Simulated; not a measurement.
# Ba₂ScNbO₆: what the fields show

Input file:

```
crystal:
  lattice:
    - [0.0, 4.14417038, 4.14417038]
    - [4.14417038, 0.0, 4.14417038]
    - [4.14417038, 4.14417038, 0.0]
  atoms:
    - { symbol: Ba, position: [0.25, 0.25, 0.25] }
    - { symbol: Ba, position: [0.75, 0.75, 0.75] }
    - { symbol: Sc, position: [0.5, 0.5, 0.5] }
    - { symbol: Nb, position: [0.0, 0.0, 0.0] }
    - { symbol: O, position: [0.75617541, 0.24382459, 0.24382459] }
    - { symbol: O, position: [0.24382459, 0.75617541, 0.75617541] }
    - { symbol: O, position: [0.24382459, 0.75617541, 0.24382459] }
    - { symbol: O, position: [0.75617541, 0.24382459, 0.75617541] }
    - { symbol: O, position: [0.24382459, 0.24382459, 0.75617541] }
    - { symbol: O, position: [0.75617541, 0.75617541, 0.24382459] }
basis:
  ecutwfc: 420
kpoints:
  mp_grid: { grid: [6, 6, 6] }
hamiltonian:
  xc: pbesol
scf:
  occupations: { method: gaussian, width: 0.02 }
output:
  forces: true
  stress: true
  eigenvalues: true
  write_density: true
  write_potential: true
  elf: true
  volumetric_format: npy
relax:
  adjacent_minimum: "off"
  f_tol: 0.005
  max_steps: 80
  cell: { stress_tol: 0.05 }
```

Launched as:

```sh
dft run input.yaml --threads 4 --pin off --max-ram 10240MiB --backend cpu --events-out ev --progress --plain --runs-dir out
```

Below, planes, directions and counts refer to the conventional cell (a = 8.19 Å, b = 8.19 Å, c = 8.19 Å, α = 90.00°, β = 90.00°, γ = 90.00°).

The fields are those of the run's last geometry, not of the input's.

Space group Fm-3m; a structure from a database of computed crystals, not necessarily the ambient phase.

Theory: DFT PBEsol, scalar-relativistic, plane waves, PAW.

In a PAW calculation such maps are meaningful between the atoms, not at the nuclei.

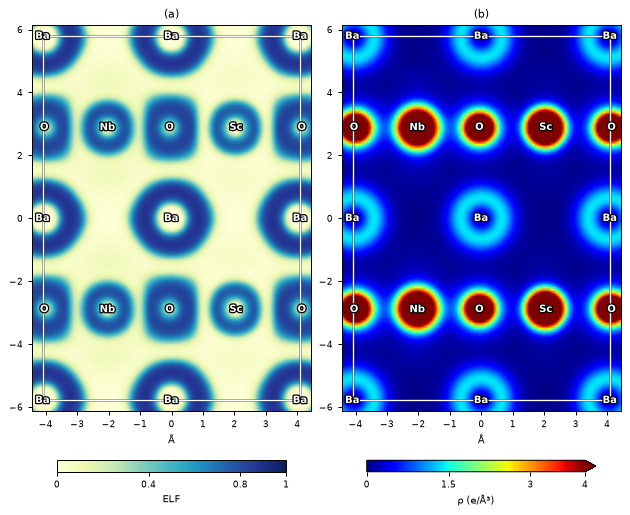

Figure 1. (a) electron localisation function; (b) valence charge density (pseudo) on the (110) plane of the conventional cell.

> Describe what can be read from this map.

The plane passes through Ba, Sc, Nb and O nuclei. Nb–O (1.99 Å): the density is about 0.89 e/Å³ at the midpoint; the ELF peaks at about 0.80 in the valence shell of O, 0.6 Å from its nucleus, and drops to about 0.25 between the two atoms (no shared electron pair shows on this line). Sc–O (2.10 Å): the density is about 0.5 e/Å³ at the midpoint; the ELF peaks at about 0.85 in the valence shell of O, 0.6 Å from its nucleus, and drops to about 0.15 between the two atoms: no shared electron pair shows on this line. Ba–O (2.90 Å): ρ at the midpoint is about 0.17 e/Å³; the ELF is about 0.10 at the midpoint: a closed-shell, largely ionic contact. Between the atoms the lowest density in this plane is 0.03 e/Å³. The features right at Ba, Sc and Nb lie inside the PAW spheres, where the map follows smoothed inner orbitals and isn't to be read closely.

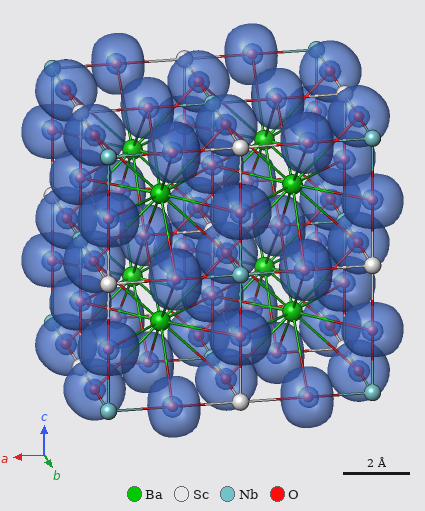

Figure 2. Isosurface of the electron localisation function at 0.65 (blue), seen at an oblique angle. Core shells and regions of very low density are left out. Sticks mark near contacts.

> Identify the bonds, lone pairs and shells in this picture.

At this value the surface marks out 24 regions wrapped around O (the valence shell of each), counted in one cell of 40 atoms. Any copies at cell faces, edges or corners count once.

> Does the calculation give a band gap?

It is gapped, with a Kohn–Sham gap of 2.8 eV on the k-point mesh (the band edges may lie off the mesh, which would make the gap smaller).

The PBEsol cell relaxation behind this (10 atoms in its input) took 31 s (wall time) on 4 threads of Arm Neoverse N1, with a peak memory of 0.6 GiB. The host was shared with other jobs. The program was a development build.
